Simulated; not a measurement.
# BaC₂ seen along its three axes

BaC₂ (space group Ibam, No. 72); a = 6.156 Å, b = 7.124 Å and c = 12.169 Å. The picture shows the structure after relaxing cell and atoms with PBEsol.

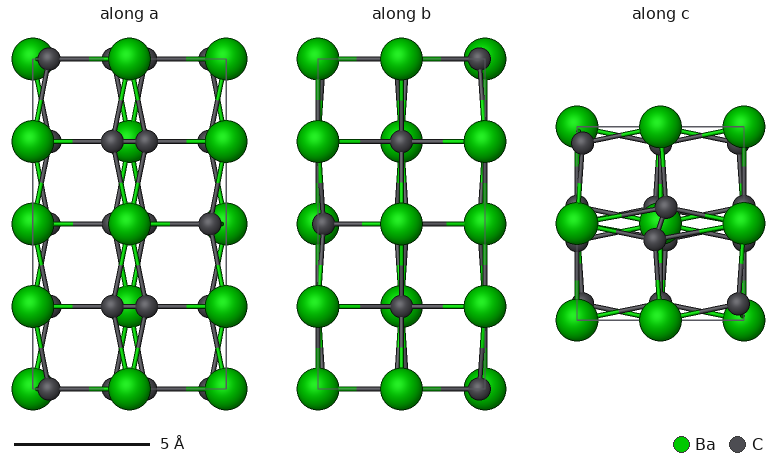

All three outlines are rectangles: b and c (7.12 by 12.17 Å) down a, a and c (6.16 by 12.17 Å) down b and a and b (6.16 by 7.12 Å) down c.

Atoms that lie behind one another merge in such a view: the 46 balls drawn show at 35 places down a, 27 places down b and 23 places down c.

The structure is taken as given: this run doesn't tell whether it is the form that the compound takes at room conditions.

Measured cost: 32 s on 4 threads of Arm Neoverse V2, shared host (cell relaxation, PBEsol, BaC2, 12 atoms, k-mesh 6×6×6, cutoff 420 eV).
